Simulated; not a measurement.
# Optical absorption of CdSe by PBE, r²SCAN and PBEsol

Cadmoselite (CdSe), hexagonal, space group P6₃mc (No. 186), with a = 4.300 Å and c = 7.020 Å. The same cell was run with PBE, r²SCAN and PBEsol on 9 × 9 × 5 k-points with the bands interpolated in between, from independent transitions between the bands. The plot shows ε₂ for a field across the optic axis.

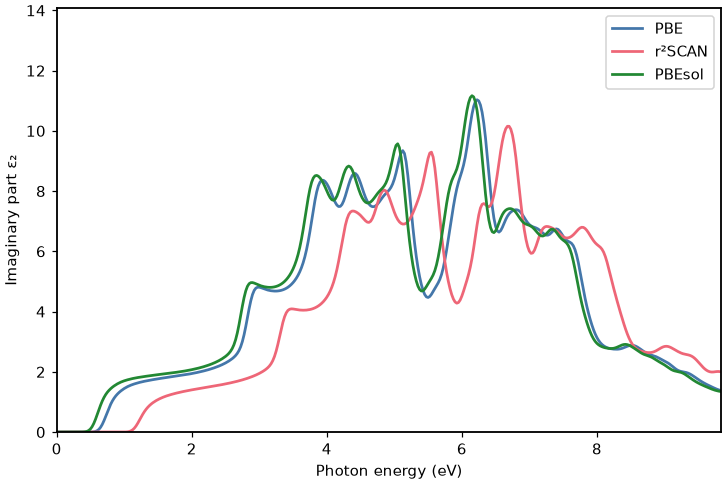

| functional | smallest vertical gap (eV) | ε∞, field across the optic axis |
| --- | --- | --- |
| PBE | 0.70 | 7.86 |
| r²SCAN | 1.19 | 6.53 |
| PBEsol | 0.58 | 8.33 |

r²SCAN opens the widest vertical gap, 1.19 eV, 0.61 eV more than PBEsol, and has the lowest ε∞. Moved up by 0.55 eV, the curve of PBEsol stays within 14 % of the tallest peak from that of r²SCAN. Excitons are missing, so measured absorption is stronger near its onset. Local fields are left out. All of these functionals as a rule give too small a gap.

Unless a measurement is named, the values are calculated.

Run times and hardware (SCF, optical response and bands, CdSe, 4 atoms, k-mesh 6×6×3, dense mesh 9×9×5), all on 4 threads of Arm Neoverse V1, shared host:

| level | cutoff | wall time |
| --- | --- | --- |
| PBEsol | 420 eV | 92 s |
| r2SCAN | 500 eV | 2.2 min |
| PBE | 420 eV | 92 s |
